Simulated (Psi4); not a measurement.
# wB97X-V/def2-SVP run of C3H6O (propylene oxide)

What is the energy change on altering one bond length of C3H6O (propylene oxide) at wB97X-V/def2-SVP? 

Program for the calculation: Psi4 1.11.

2 further runs of the same task are left out: 2 set aside as unsound or not needed.

**What was measured.**

From NIST CCCBDB, for the gas: dipole moment 2.01 D.

The results are compared with them further down.

**1. Starting point**

The species is C3H6O (10 atoms), meant as a singlet with charge 0. SMILES: `CC1CO1`. Geometry: relaxed at PBE0-D4/def2-TZVP.

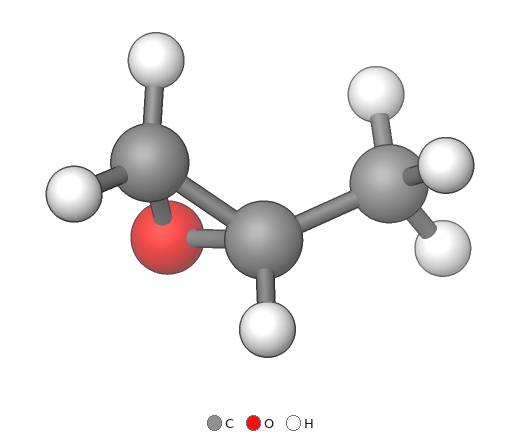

Viewed from a chosen angle; carbon grey, oxygen red, hydrogen white.

**2. The energy at wB97X-V/def2-SVP**

The input, c3h6o.xyz:

```xyz
10
C3H6O
C      0.210800     0.403200    -1.162600
C      0.448800    -0.233800     0.169000
C     -0.546800    -0.202400     1.234900
O     -0.330600    -1.380700     0.475800
H     -0.858600     0.462700    -1.372600
H      0.629100     1.412900    -1.185300
H      0.685000    -0.176600    -1.958300
H      1.492600    -0.328400     0.468200
H     -1.496300     0.297800     1.056000
H     -0.234000    -0.254600     2.274900
```

The input, run.py:

```python
import numpy as np
from ase.calculators.psi4 import Psi4
from ase.io import read

atoms = read('c3h6o.xyz')
calc = Psi4(atoms=atoms, method='wb97x-v', basis='def2-SVP', memory='1600MB', num_threads=1, charge=0, multiplicity=1, label='c3h6o', reference='rks')
calc.psi4.set_options({'puream': True, 'e_convergence': 1e-09, 'd_convergence': 1e-08, 'scf_type': 'pk', 'dft_radial_points': 99, 'dft_spherical_points': 590})
atoms.calc = calc

print(f'energy: {atoms.get_potential_energy():.6f} eV')
```

Launch:

```sh
$ python run.py
```

c3h6o.dat:

```text
[...]
  Running in c1 symmetry.
[...]
  Nuclear repulsion =  125.391482088641467
[...]
  Multiplicity = 1
[...]
  Nalpha       = 16
  Nbeta        = 16
[...]
    Number of basis functions: 86
[...]
   @RKS iter   1:  -192.79051372335971   -3.04628e-01   5.45253e-03 DIIS/ADIIS
[...]
   @RKS iter  11:  -192.90733734363886   -5.20117e-12   7.87697e-09 DIIS
[...]
    Orbital Energies [Eh]
    ---------------------
    Doubly Occupied:
       1A    -19.222056     2A    -10.333712     3A    -10.328188
       4A    -10.281441     5A     -1.198984     6A     -0.872432
       7A     -0.777302     8A     -0.714099     9A     -0.625846
      10A     -0.580129    11A     -0.538301    12A     -0.512391
      13A     -0.481770    14A     -0.471403    15A     -0.402453
      16A     -0.371232
[...]
  @RKS Final Energy:  -192.90733734363886
   => Energetics <=
    Nuclear Repulsion Energy =            125.3914820886414674
    One-Electron Energy =                -508.8183239730956871
    Two-Electron Energy =                 209.0480151233733750
    DFT Exchange-Correlation Energy =     -18.6545796768439089
    Empirical Dispersion Energy =           0.0000000000000000
    VV10 Nonlocal Energy =                  0.1260690942859217
    Total Energy =                       -192.9073373436388579
[...]
 Multipole Moments:
 ------------------------------------------------------------------------------------
     Multipole            Electronic (a.u.)      Nuclear  (a.u.)        Total (a.u.)
 ------------------------------------------------------------------------------------
 L = 1.  Multiply by 2.5417464519 to convert [e a0] to [Debye]
 Dipole X            :         -0.3677015            0.5629012            0.1951997
 Dipole Y            :         -2.5954821            3.3609665            0.7654843
 Dipole Z            :          1.6619783           -1.6188762            0.0431021
 Magnitude           :                                                    0.7911555
[...]
```

Standard output:

```text
energy: -5249.276023 eV
```

It took 1.7 min on 1 thread of AMD EPYC 9R45 (Zen 5), shared host; peak memory 1 GiB.

**3. The distorted shape**

The input, c3h6o.inp:

```
memory 1600 MB

molecule m {
  0 1
  C     -0.624233     0.478879    -1.401958
  C     -0.386233    -0.158121    -0.070358
  C     -1.381833    -0.126721     0.995542
  O     -1.165633    -1.305021     0.236442
  H     -1.693633     0.538379    -1.611958
  H     -0.205933     1.488579    -1.424658
  H     -0.150033    -0.100921    -2.197658
  H      1.492600    -0.328400     0.468200
  H     -2.331333     0.373479     0.816642
  H     -1.069033    -0.178921     2.035542
  symmetry c1
  no_reorient
  no_com
}

set basis def2-SVP
set reference rks
set puream true
set e_convergence 1e-09
set d_convergence 1e-08
set scf_type pk
set dft_radial_points 99
set dft_spherical_points 590

result = energy('wb97x-v')
```

Launch:

```sh
$ psi4 c3h6o.inp c3h6o.out -n 1
```

c3h6o.out:

```text
[...]
  Running in c1 symmetry.
[...]
  Nuclear repulsion =  122.659900113062662
[...]
  Multiplicity = 1
[...]
  Nalpha       = 16
  Nbeta        = 16
[...]
    Number of basis functions: 86
[...]
   @RKS iter   1:  -192.62857315669712   -4.48800e-01   5.83964e-03 ADIIS/DIIS
[...]
   @RKS iter  13:  -192.78091145740066   -2.89901e-12   3.03050e-09 DIIS
[...]
    Orbital Energies [Eh]
    ---------------------
    Doubly Occupied:
       1A    -19.251216     2A    -10.391784     3A    -10.344816
       4A    -10.298292     5A     -1.221440     6A     -0.882454
       7A     -0.792343     8A     -0.698718     9A     -0.620399
      10A     -0.586538    11A     -0.549230    12A     -0.525467
      13A     -0.497847    14A     -0.432495    15A     -0.414573
      16A     -0.351668
[...]
  @RKS Final Energy:  -192.78091145740066
   => Energetics <=
    Nuclear Repulsion Energy =            122.6599001130626618
    One-Electron Energy =                -502.8971628679651076
    Two-Electron Energy =                 205.8415299805005247
    DFT Exchange-Correlation Energy =     -18.5111522608663712
    Empirical Dispersion Energy =           0.0000000000000000
    VV10 Nonlocal Energy =                  0.1259735778676018
    Total Energy =                       -192.7809114574006628
[...]
 Multipole Moments:
 ------------------------------------------------------------------------------------
     Multipole            Electronic (a.u.)      Nuclear  (a.u.)        Total (a.u.)
 ------------------------------------------------------------------------------------
 L = 1.  Multiply by 2.5417464519 to convert [e a0] to [Debye]
 Dipole X            :         51.8520563          -52.2248926           -0.3728363
 Dipole Y            :         14.9133302          -14.1422398            0.7710904
 Dipole Z            :          5.3495168           -5.4480766           -0.0985598
 Magnitude           :                                                    0.8621493
[...]
```

It took 2 min on 1 thread of AMD EPYC 9R45 (Zen 5), shared host; peak memory 1 GiB.

**4. Summary of results**

At wB97X-V/def2-SVP:

```
                                                         quantity          value
                                        first shape: total energy  -192.90734 Eh
                                       first shape: dipole moment         2.01 D
                                         first shape: HOMO energy      -10.10 eV
                                         first shape: LUMO energy        4.23 eV
                                       first shape: HOMO–LUMO gap       14.33 eV
                                    distorted shape: total energy  -192.78091 Eh
                                   distorted shape: dipole moment         2.19 D
                                     distorted shape: HOMO energy       -9.57 eV
                                     distorted shape: LUMO energy        0.66 eV
                                   distorted shape: HOMO–LUMO gap       10.23 eV
energy change with the C2–H8 bond stretched from 1.090 to 1.962 Å       3.440 eV
```

In words: With the C2–H8 bond stretched from 1.090 to 1.962 Å the energy rises by 3.44 eV (79 kcal/mol). The first shape isn't relaxed at this level, so the change isn't measured from a minimum. A restricted reference can't describe the breaking bond well at this length. Experiment gives 2.01 D for the dipole moment (NIST CCCBDB), so the computed value is within 0.01 D.
